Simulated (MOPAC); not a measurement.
**MNDO run of C6H12 (2,3-dimethyl-2-butene)**

Aim: the adiabatic ionisation energy of C6H12 (2,3-dimethyl-2-butene) at MNDO, from 2 runs. 

The results are computed with MOPAC 23.2.5.

7 further runs of the same task are left out: 1 that didn't finish, 6 set aside as unsound or not needed.

**What was measured.**

From CRC Handbook of Chemistry and Physics, for the gas at 298.15 K: heat of formation -16.3 kcal/mol.

The runs below are set against these values where they give the same quantity.

## Step 1: The molecule

C6H12: 18 atoms, total charge 0, spin state singlet. As SMILES, `CC(C)=C(C)C`. All atoms were displaced at random from a relaxed shape. The run starts from this shape.

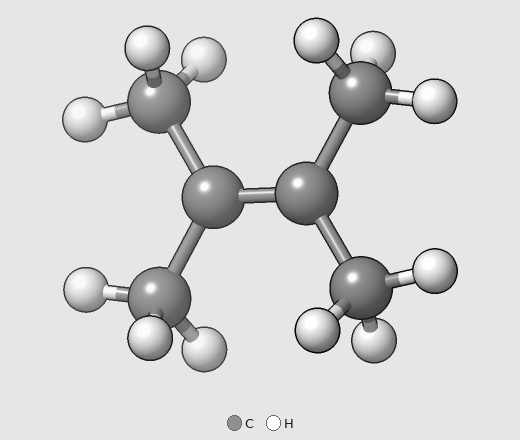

Viewed from a chosen angle; carbon grey, hydrogen white.

## Step 2: A geometry optimisation at MNDO

Contents of calc.mop:

```
mndo charge=0 mullik gnorm=0.02 ef disp bonds cycles=300 aux(precision=9) threads=1
optimise of C6H12
CC(C)=C(C)C
C      0.496148    -1.574011     1.024933
C      0.478115    -0.466859    -0.008471
C      1.590164    -0.438759    -1.026691
C     -0.487730     0.456183    -0.000362
C     -0.497278     1.563630    -1.014431
C     -1.578884     0.442338     1.020133
H      1.296897    -2.240469     0.881466
H     -0.413539    -2.154968     0.988560
H      0.568382    -1.158487     2.043144
H      2.144548     0.503691    -0.996397
H      1.193407    -0.514411    -2.050235
H      2.291780    -1.252466    -0.871422
H      0.401691     2.181883    -0.961979
H     -0.536418     1.174195    -2.033170
H     -1.347936     2.224253    -0.903768
H     -2.307826     1.240372     0.858446
H     -1.193900     0.531646     2.030775
H     -2.139805    -0.488734     0.997190
```

Launch:

```sh
mopac calc.mop
```

calc.out:

```text
MOPAC v23.2.5
MNDO CALCULATION RESULTS
[...]
 *  GNORM      - EXIT WHEN GRADIENT NORM DROPS BELOW 0.020
[...]
           Empirical Formula: C6 H12  =    18 atoms
      MOLECULAR POINT GROUP   :   D2h
[...]
 CYCLE:     1 TIME:   0.008 TIME LEFT:  2.00D  GRAD.:   115.342 HEAT: -6.721240
[...]
 CYCLE:    96 TIME:   0.000 TIME LEFT:  2.00D  GRAD.:     0.060 HEAT: -13.19561
[...]
     SCF FIELD WAS ACHIEVED
[...]
                              SUM =        -13.19561 KCAL/MOL = FINAL HEAT OF FORMATION
          TOTAL ENERGY            =       -938.02639 EV
          ELECTRONIC ENERGY       =      -4147.14985 EV
          CORE-CORE REPULSION     =       3209.12346 EV
          COSMO AREA              =        144.71 SQUARE ANGSTROMS
          COSMO VOLUME            =        138.37 CUBIC ANGSTROMS
          GRADIENT NORM           =          0.06021          =       0.01419 PER ATOM
          IONIZATION POTENTIAL    =          9.490838 EV
          HOMO LUMO ENERGIES (EV) =         -9.491  0.612
          NO. OF FILLED LEVELS    =         18
          MOLECULAR WEIGHT        =         84.1608         POINT GROUP:  D2h
[...]
                             CARTESIAN COORDINATES
   1    C        0.534316909    -1.593687531     1.015404425
   2    C        0.491578832    -0.475174870    -0.000476045
   3    C        1.612194262    -0.477265823    -1.014901100
   4    C       -0.494077425     0.474119954    -0.001729012
   5    C       -0.537204488     1.592329626    -1.017915854
   6    C       -1.614257508     0.476997321     1.013184603
   7    H        1.393034429    -2.279352786     0.865160416
   8    H       -0.381050251    -2.220651271     0.964792806
   9    H        0.624787924    -1.196535059     2.048731173
  10    H        2.207631816     0.458763662    -0.960836390
  11    H        1.220014094    -0.578461245    -2.049086014
  12    H        2.325951695    -1.313044547    -0.865990352
  13    H        0.364353297     2.237098935    -0.945515593
[...]
              NET ATOMIC CHARGES AND DIPOLE CONTRIBUTIONS
  ATOM NO.   TYPE          CHARGE      No. of ELECS.   s-Pop       p-Pop
    1          C           0.073913        3.9261     1.21025     2.71584
    2          C          -0.125715        4.1257     1.22286     2.90285
    3          C           0.073919        3.9261     1.21025     2.71583
    4          C          -0.125727        4.1257     1.22286     2.90286
    5          C           0.073899        3.9261     1.21026     2.71585
    6          C           0.073915        3.9261     1.21024     2.71585
    7          H          -0.005445        1.0054     1.00544
    8          H          -0.002875        1.0029     1.00288
    9          H          -0.002734        1.0027     1.00273
   10          H          -0.002837        1.0028     1.00284
   11          H          -0.002746        1.0027     1.00275
   12          H          -0.005460        1.0055     1.00546
[...]
 DIPOLE           X         Y         Z       TOTAL
 POINT-CHG.     0.001     0.001     0.001     0.001
 HYBRID        -0.000     0.000     0.000     0.000
 SUM            0.001     0.001     0.001     0.001
[...]
 * JOB ENDED NORMALLY *
[...]
```

Run time: 0.18 s. Hardware: 1 thread of Intel Xeon 6975P-C (Granite Rapids), shared host.

The path in brief:

```
step  energy from the first frame kept (eV)  largest force (eV/Å)
   0                                 0.0000                2.4468
   4                                -0.2266                0.8839
   8                                -0.2496                0.6929
  12                                -0.2695                0.0658
  16                                -0.2794                0.1025
  20                                -0.2805                0.0288
  24                                -0.2806                0.0078
  28                                -0.2807                0.0020
  32                                -0.2807                0.0033
  36                                -0.2807                0.0044
  40                                -0.2804                0.0451
  44                                -0.2805                0.0290
  48                                -0.2805                0.0249
  52                                -0.2807                0.0104
  56                                -0.2807                0.0086
  60                                -0.2806                0.0161
  64                                -0.2806                0.0239
  68                                -0.2807                0.0028
  72                                -0.2807                0.0066
  76                                -0.2807                0.0013
  80                                -0.2808                0.0036
  84                                -0.2808                0.0010
  88                                -0.2808                0.0005
  92                                -0.2808                0.0008
  95                                -0.2808                0.0012
```

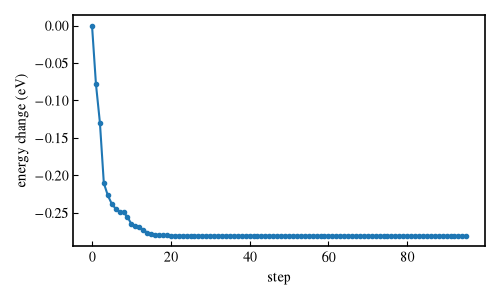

Energy along the run.

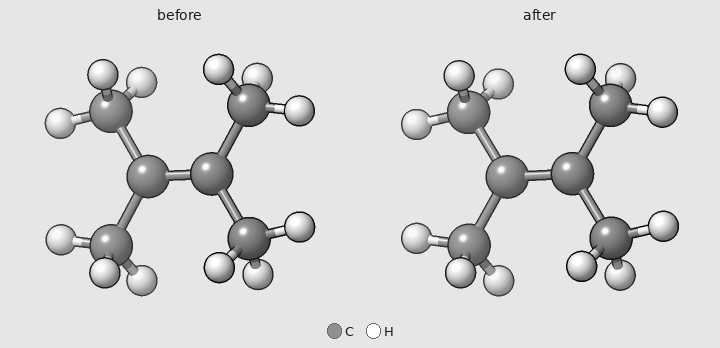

Before and after, at one scale.

After the run. Some bond lengths: C1–C2 1.512 Å, C2–C3 1.512 Å, C2–C4 1.368 Å, C4–C5 1.512 Å, C4–C6 1.512 Å, C1–H7 1.109 Å, C1–H8 1.111 Å, C1–H9 1.111 Å, C3–H10 1.111 Å, C3–H11 1.111 Å, C3–H12 1.109 Å, C5–H13 1.111 Å, C5–H14 1.111 Å, C5–H15 1.109 Å, C6–H16 1.109 Å, C6–H17 1.111 Å. Some angles: C1–C2–C3 115.4°, C1–C2–C4 122.3°, C3–C2–C4 122.3°, C2–C4–C5 122.3°, C2–C4–C6 122.3°, C5–C4–C6 115.4°, C2–C1–H7 112.8°, C2–C1–H8 111.3°, C2–C1–H9 111.3°, C2–C3–H10 111.3°.

## Step 3: The doublet cation: a geometry optimisation at MNDO

Contents of mol.mop:

```
MNDO DISP CHARGE=1 GNORM=0.05 CYCLES=300 DOUBLET AUX(PRECISION=6) T=10M THREADS=1
C6H12, MNDO

C      0.534317 1    -1.593688 1     1.015404 1
C      0.491579 1    -0.475175 1    -0.000476 1
C      1.612194 1    -0.477266 1    -1.014901 1
C     -0.494077 1     0.474120 1    -0.001729 1
C     -0.537204 1     1.592330 1    -1.017916 1
C     -1.614258 1     0.476997 1     1.013185 1
H      1.393034 1    -2.279353 1     0.865160 1
H     -0.381050 1    -2.220651 1     0.964793 1
H      0.624788 1    -1.196535 1     2.048731 1
H      2.207632 1     0.458764 1    -0.960836 1
H      1.220014 1    -0.578461 1    -2.049086 1
H      2.325952 1    -1.313045 1    -0.865990 1
H      0.364353 1     2.237099 1    -0.945516 1
H     -0.596682 1     1.196024 1    -2.053702 1
H     -1.413487 1     2.259479 1    -0.886725 1
H     -2.321991 1     1.319053 1     0.871137 1
H     -1.221396 1     0.567341 1     2.048116 1
H     -2.216323 1    -0.454289 1     0.951858 1
```

Launch:

```sh
mopac mol.mop
```

mol.out, cut to the lines that bear on the results:

```text
MOPAC v23.2.5
MNDO CALCULATION RESULTS
[...]
 *  GNORM      - EXIT WHEN GRADIENT NORM DROPS BELOW 0.050
[...]
           Empirical Formula: C6 H12  =    18 atoms
      MOLECULAR POINT GROUP   :   D2h
[...]
 CYCLE:     1 TIME:   0.000 TIME LEFT: 10.00M  GRAD.:   164.632 HEAT:  192.7913
[...]
 CYCLE:   128 TIME:   0.000 TIME LEFT:  9.99M  GRAD.:     0.047 HEAT:  185.9578
[...]
     SCF FIELD WAS ACHIEVED
[...]
                              SUM =        185.95776 KCAL/MOL = FINAL HEAT OF FORMATION
          TOTAL ENERGY            =       -929.39029 EV
          ELECTRONIC ENERGY       =      -4116.50478 EV
          CORE-CORE REPULSION     =       3187.11450 EV
          COSMO AREA              =        146.87 SQUARE ANGSTROMS
          COSMO VOLUME            =        140.93 CUBIC ANGSTROMS
          GRADIENT NORM           =          0.04678          =       0.01103 PER ATOM
          IONIZATION POTENTIAL    =         15.551948 EV
          ALPHA SOMO LUMO (EV)    =        -15.552 -7.047
          BETA  SOMO LUMO (EV)    =        -17.989 -7.575
          NO. OF ALPHA ELECTRONS  =         18
          NO. OF BETA  ELECTRONS  =         17
          MOLECULAR WEIGHT        =         84.1608         POINT GROUP:  D2
[...]
                             CARTESIAN COORDINATES
[...]
              NET ATOMIC CHARGES AND DIPOLE CONTRIBUTIONS
  ATOM NO.   TYPE          CHARGE      No. of ELECS.   s-Pop       p-Pop
    1          C          -0.006665        4.0067     1.22007     2.78659
    2          C           0.120589        3.8794     1.28010     2.59931
    3          C          -0.006748        4.0067     1.22010     2.78665
    4          C           0.120505        3.8795     1.28010     2.59939
    5          C          -0.006742        4.0067     1.22009     2.78665
    6          C          -0.006662        4.0067     1.22008     2.78658
    7          H           0.069244        0.9308     0.93076
    8          H           0.049360        0.9506     0.95064
    9          H           0.078032        0.9220     0.92197
   10          H           0.050724        0.9493     0.94928
   11          H           0.077442        0.9226     0.92256
   12          H           0.068071        0.9319     0.93193
[...]
                    (S**2)  =    0.756458
[...]
 * JOB ENDED NORMALLY *
[...]
```

Wall time 0.38 s (1 thread of Intel Xeon 6975P-C (Granite Rapids), shared host).

Step by step:

```
step  energy from the first frame kept (eV)  largest force (eV/Å)
   0                                 0.0000                5.0352
   6                                -0.2160                0.1722
  12                                -0.2187                0.0910
  18                                -0.2189                0.0588
  24                                -0.2190                0.0020
  30                                -0.2190                0.0012
  36                                -0.2190                0.0013
  42                                -0.2210                0.0525
  48                                -0.2263                0.1058
  54                                -0.2353                0.1296
  60                                -0.2579                0.1578
  66                                -0.2772                0.0787
  72                                -0.2840                0.1554
  78                                -0.2905                0.0596
  84                                -0.2934                0.0316
  90                                -0.2958                0.0309
  96                                -0.2960                0.0113
 102                                -0.2961                0.0076
 108                                -0.2961                0.0036
 114                                -0.2961                0.0056
 120                                -0.2963                0.0065
 126                                -0.2963                0.0011
 127                                -0.2963                0.0009
```

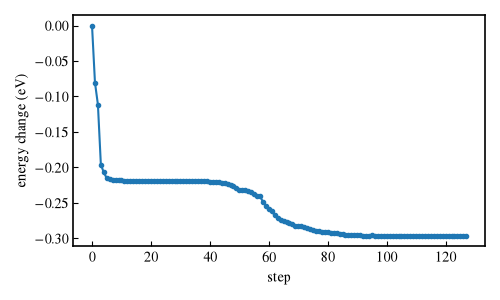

Energy along the run.

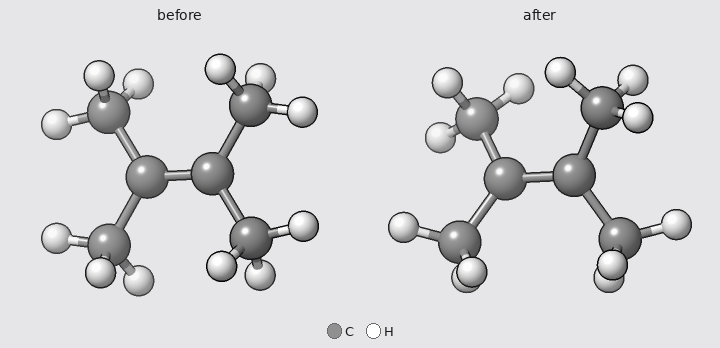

Before and after, at one scale.

After the run. Some bond lengths: C1–C2 1.505 Å, C2–C3 1.505 Å, C2–C4 1.445 Å, C4–C5 1.505 Å, C4–C6 1.505 Å, C1–H7 1.110 Å, C1–H8 1.108 Å, C1–H9 1.114 Å, C3–H10 1.109 Å, C3–H11 1.114 Å, C3–H12 1.110 Å, C5–H13 1.114 Å, C5–H14 1.109 Å, C5–H15 1.110 Å, C6–H16 1.110 Å, C6–H17 1.109 Å. Some angles: C1–C2–C3 117.5°, C1–C2–C4 121.3°, C3–C2–C4 121.2°, C2–C4–C5 121.3°, C2–C4–C6 121.3°, C5–C4–C6 117.5°, C2–C1–H7 111.2°, C2–C1–H8 112.7°, C2–C1–H9 109.4°, C2–C3–H10 112.4°.

## Step 4: What came out

Level: MNDO.

| quantity | value |
| --- | --- |
| run 1, MNDO: total energy at the end | -34.47183 Eh |
| run 1, MNDO: dipole moment | 0.00 D |
| run 1, MNDO: HOMO energy | -9.49 eV |
| run 1, MNDO: LUMO energy | 0.61 eV |
| run 1, MNDO: HOMO–LUMO gap | 10.10 eV |
| run 1, MNDO: heat of formation | -13.2 kcal/mol |
| doublet cation: total energy at the end | -34.15446 Eh |
| doublet cation: HOMO energy (over α and β) | -15.55 eV |
| doublet cation: LUMO energy (over α and β) | -7.58 eV |
| doublet cation: heat of formation | 186.0 kcal/mol |
| doublet cation: ⟨S²⟩ | 0.756 |
| adiabatic ionisation energy (to the doublet cation, no zero-point term) | 8.636 eV |

What this shows: The adiabatic ionisation energy (to the doublet cation, no zero-point term) is 8.64 eV (199 kcal/mol). The optimisation (run 1, MNDO) took 95 steps and changed the energy by -0.281 eV. Mulliken charges (run 1, MNDO) run from -0.14 on C4 to +0.02 on H13. The measured heat of formation at 298 K is -16.3 kcal/mol (CRC Handbook of Chemistry and Physics); the method is off by +3.1 kcal/mol. The optimisation (doublet cation) took 127 steps and changed the energy by -0.296 eV.
